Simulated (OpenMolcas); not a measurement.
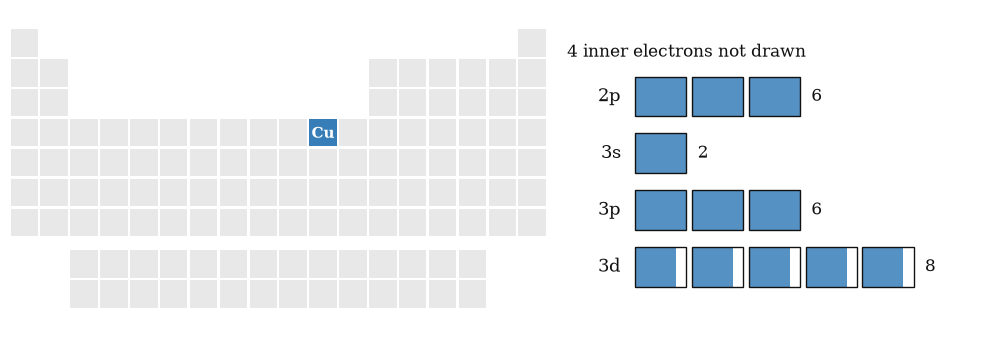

Fig. 1: Left, the place of copper in the periodic table; right, the outer shells of the leading configuration of the lowest level: a box for each of the 2l + 1 orbitals, shaded by the share of the shell that is filled, with the electron count at the right.

## Multiconfigurational calculation, with input and output: Cu³⁺

- system: Cu³⁺, among 6 point charges of −2.2 e at 1.77 Å, trigonal antiprism (D3d), axial distortion 1.15, whose field is part of the energies.
- method: state-averaged SS-CASPT2, IPEA shift 0.25, imaginary shift 0.1 hartree, closed shells 3s 3p correlated, active space 8 electrons in the shell 3d, basis ANO-RCC-VDZP, DKH2 scalar Hamiltonian, spin-orbit coupling by RASSI with atomic mean-field integrals (OpenMolcas)

The input:
```
&GATEWAY
Coord
1

Cu 0.0 0.0 0.0
Basis=ANO-RCC-VDZP
Group=XYZ
NoMove
AngMom=0.0 0.0 0.0
AMFI
XField
3 Angstrom 0
0.000000 1.576323 0.805051 -2.200000
1.365136 -0.788161 0.805051 -2.200000
1.365136 0.788161 -0.805051 -2.200000
&SEWARD
&RASSCF
FileOrb=start.orb
Symmetry=1
Spin=3
nActEl=8 0 0
Inactive=3 6
Ras2=5 0
CIRoot=10 10 1
SDav=10
CIMx=300
Iter=120 100
PrWF=0.3
OrbListing=Nothing
MaxOrb=0
>>> COPY $Project.JobIph JOB001
&RASSCF
FileOrb=start.orb
Symmetry=1
Spin=1
nActEl=8 0 0
Inactive=3 6
Ras2=5 0
CIRoot=15 15 1
SDav=15
CIMx=300
Iter=120 100
PrWF=0.3
OrbListing=Nothing
MaxOrb=0
>>> COPY $Project.JobIph JOB002
&RASSI
NrOfJobIphs=2 10 15
1 2 3 4 5 6 7 8 9 10
1 2 3 4 5 6 7 8 9 10 11 12 13 14 15
IphNames
JOB001
JOB002
EJob
SpinOrbit
DIPRint=1.0
SOCoupling=1000.0
Subsets=2
Property=9
'ANGMOM' 1 'ANGMOM' 2 'ANGMOM' 3 'MLTPL  1' 1 'MLTPL  1' 2 'MLTPL  1' 3
'AMFI' 1 'AMFI' 2 'AMFI' 3
SOProperty=3
'ANGMOM' 1 'ANGMOM' 2 'ANGMOM' 3
>>> COPY JOB001 $Project.JobIph
&CASPT2
Multistate=10 1 2 3 4 5 6 7 8 9 10
NoMult
Frozen=2 3
IPEA=0.25
Imaginary=0.1
MaxIter=60
WThr=0.0 0.3 0.05
PrWF=0.5
NoMix
>>> COPY JOB002 $Project.JobIph
&CASPT2
Multistate=15 1 2 3 4 5 6 7 8 9 10 11 12 13 14 15
NoMult
Frozen=2 3
IPEA=0.25
Imaginary=0.1
MaxIter=60
WThr=0.0 0.3 0.05
PrWF=0.5
NoMix
```

The file start.orb holds starting orbitals from an earlier step. A driver script formed the levels outside the program, from RASSI's spin-orbit matrix and the CASPT2 energies (for multi-state variants, the effective Hamiltonian), averaged over the components of each term or state. The log and the time are those of the CASPT2 step.

Launched with:
```bash
OMP_NUM_THREADS=1 MOLCAS_MEM=1689 MOLCAS_PROJECT=a pymolcas a.inp > a.log  # once for each step of the input, in one work folder
```

Log (extracts):
```
--- CASPT2 ---
Orbital specifications:
      -----------------------

      Symmetry species                           1   2
                                                ag  au
      Frozen orbitals                            2   3
      Inactive orbitals                          1   3
      Active orbitals                            5   0
      Secondary orbitals                         7  13
      Deleted orbitals                           0   0
      Number of basis functions                 15  19
Type of calculation                        SS-CASPT2
      Fock operator                              state-specific
      IPEA shift                                 0.25
      Real shift                                 0.00
      Imaginary shift                            0.10
      The input orbitals will be transformed to quasi-canonical
Reference energy:       -1662.8019209144
      E2 (Non-variational):      -0.4260561793
      Shift correction:          -0.0000934915
      E2 (Variational):          -0.4261496708
      Total energy:           -1663.2280705852
      Residual norm:              0.0000000687
      Reference weight:           0.94740
      Contributions to the CASPT2 correlation energy
      Active & Virtual Only:         -0.2088096703
      One Inactive Excited:          -0.1675627242
      Two Inactive Excited:          -0.0496837849
Reference energy:       -1662.7839460390
      E2 (Non-variational):      -0.4265588614
      Shift correction:          -0.0001108238
      E2 (Variational):          -0.4266696852
      Total energy:           -1663.2106157242
      Residual norm:              0.0000000629
      Reference weight:           0.94681
      Contributions to the CASPT2 correlation energy
      Active & Virtual Only:         -0.2089372831
      One Inactive Excited:          -0.1680273713
      Two Inactive Excited:          -0.0495942070
::    CASPT2 Root  1     Total energy:  -1663.22807059
::    CASPT2 Root  2     Total energy:  -1663.21061572
::    CASPT2 Root  3     Total energy:  -1663.19623048
::    CASPT2 Root  4     Total energy:  -1663.19602791
::    CASPT2 Root  5     Total energy:  -1663.17775508
::    CASPT2 Root  6     Total energy:  -1663.17768434
::    CASPT2 Root  7     Total energy:  -1663.17438299
::    CASPT2 Root  8     Total energy:  -1663.13035631
::    CASPT2 Root  9     Total energy:  -1663.07729064
::    CASPT2 Root 10     Total energy:  -1663.07729541
--- CASPT2 ---
Orbital specifications:
      -----------------------

      Symmetry species                           1   2
                                                ag  au
      Frozen orbitals                            2   3
      Inactive orbitals                          1   3
      Active orbitals                            5   0
      Secondary orbitals                         7  13
      Deleted orbitals                           0   0
      Number of basis functions                 15  19
Type of calculation                        SS-CASPT2
      Fock operator                              state-specific
      IPEA shift                                 0.25
      Real shift                                 0.00
      Imaginary shift                            0.10
      The input orbitals will be transformed to quasi-canonical
Reference energy:       -1662.7081574391
      E2 (Non-variational):      -0.4402412454
      Shift correction:          -0.0001363049
      E2 (Variational):          -0.4403775502
      Total energy:           -1663.1485349893
      Residual norm:              0.0000003059
      Reference weight:           0.94390
      Contributions to the CASPT2 correlation energy
      Active & Virtual Only:         -0.2146691684
      One Inactive Excited:          -0.1702265540
      Two Inactive Excited:          -0.0553455230
Reference energy:       -1662.7081574309
      E2 (Non-variational):      -0.4403030761
      Shift correction:          -0.0001396815
      E2 (Variational):          -0.4404427577
      Total energy:           -1663.1486001885
      Residual norm:              0.0000002768
      Reference weight:           0.94387
      Contributions to the CASPT2 correlation energy
      Active & Virtual Only:         -0.2146962133
      One Inactive Excited:          -0.1702570278
      Two Inactive Excited:          -0.0553498351
::    CASPT2 Root  1     Total energy:  -1663.14853499
::    CASPT2 Root  2     Total energy:  -1663.14860019
::    CASPT2 Root  3     Total energy:  -1663.14552099
::    CASPT2 Root  4     Total energy:  -1663.11424734
::    CASPT2 Root  5     Total energy:  -1663.11426671
::    CASPT2 Root  6     Total energy:  -1663.10629983
::    CASPT2 Root  7     Total energy:  -1663.10630020
::    CASPT2 Root  8     Total energy:  -1663.09389374
::    CASPT2 Root  9     Total energy:  -1663.09085537
::    CASPT2 Root 10     Total energy:  -1663.06204438
::    CASPT2 Root 11     Total energy:  -1663.06153552
::    CASPT2 Root 12     Total energy:  -1663.03300618
::    CASPT2 Root 13     Total energy:  -1663.03299715
::    CASPT2 Root 14     Total energy:  -1663.02632765
::    CASPT2 Root 15     Total energy:  -1662.91113617
```

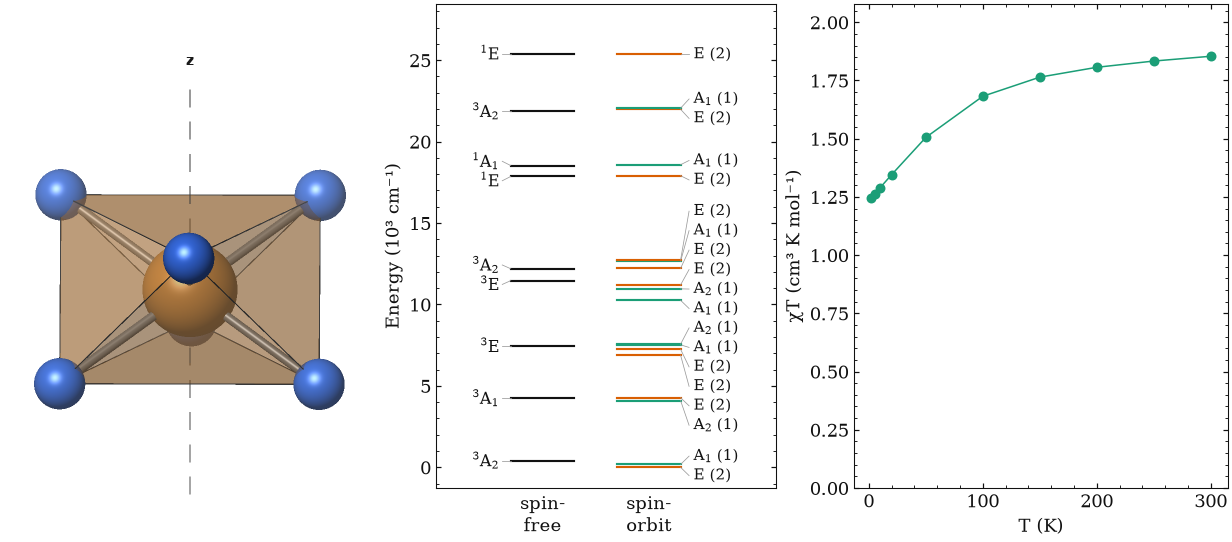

Fig. 2: Cu³⁺ (3d⁸) among 6 point charges of −2.2 e at 1.77 Å, arranged as: trigonal antiprism (D3d), axial distortion 1.15, with its levels and susceptibility. Labels give the representation in O, Td, D4 or D3 as the site allows (double group for half-integer spin) where it could be assigned and, in brackets, the degeneracy; spin-free states, where drawn, share the zero of the spin-orbit levels. Powder susceptibility by Van Vleck's formula. The ground level is E, doubly degenerate, 100 % from states of spin multiplicity 3. Its principal g values are 0.00, 0.00 and 6.28, easy-axis. The next level lies at 176 cm⁻¹ (A₁). The lowest spin-free state is ³A₂, from the free-ion F term; of the same spin there follow at 3,830 cm⁻¹ (³A₁), 7,010 cm⁻¹ (³E) and 11,100 cm⁻¹ (³E) above it. χT is 1.25 cm³ K mol⁻¹ at 2 K and 1.85 at 300 K, an effective moment of 3.85 μB.

Summary:

- outcome: converged
- energy of the lowest spin-free term: −1663.22807 hartree
- energy of the lowest spin-orbit level: −1663.22994 hartree
- CASPT2 correlation energy: −0.4261 hartree
- largest spread among components of a term: 111.7 cm⁻¹
- lowest reference weight: 0.937
- hardware: 1 thread of Intel Xeon @ 2.50GHz (Skylake/Cascade Lake), 128 GiB of memory available, shared host
- wall time: 2.5 s

Notes:

The components of ¹E, which symmetry makes degenerate, are split by 112 cm⁻¹ in CASPT2. This is an artefact; the levels of such states rest on averages and are uncertain by about as much. Caveats: point charges lack covalency, field too small at true ligand charges.
